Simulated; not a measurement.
# SnSe₂: density of states, PBEsol and LDA

SnSe₂ (space group P3̄m1, No. 164), with a = 3.811 Å and c = 6.136 Å. The same cell was run with PBEsol and LDA. Each set counts from its own valence-band top. Curves are smoothed (Gaussian, σ = 0.1 eV).

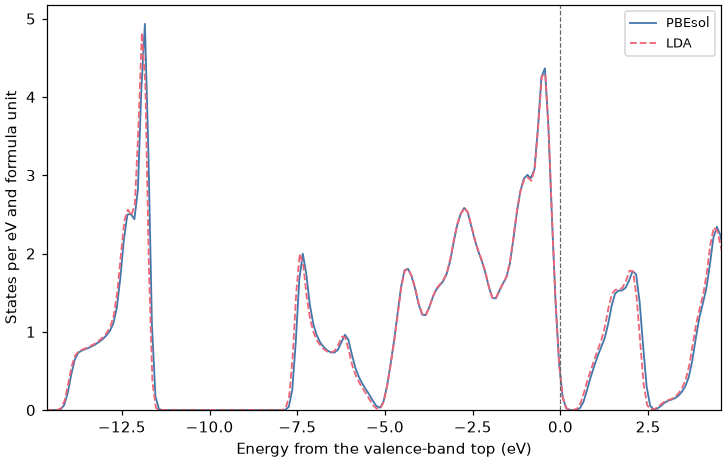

Means are taken over the group of filled bands that holds most of a shell.

| level | gap (eV) | mean energy of filled Se 4s (eV) | mean energy of filled Sn 4d (eV) | mean energy of filled Se 4p (eV) |
| --- | --- | --- | --- | --- |
| PBEsol | 0.70 | −12.34 | −21.18 | −1.90 |
| LDA | 0.64 | −12.39 | −21.17 | −1.90 |

The gap is 0.07 eV wider with PBEsol. The mean energies in the table differ by less than 0.1 eV.

The run has no spin–orbit coupling, which matters for Se and Sn.

Unless a measurement is named, the values are calculated.

Measured cost of the runs behind these results (SCF, bands and DOS, SnSe2, 3 atoms, k-mesh 12×12×4, cutoff 420 eV, dense mesh 18×18×8), all on 2 threads of Arm Neoverse V1, shared host:

| level | wall time |
| --- | --- |
| PBEsol | 22 s |
| LDA | 20 s |
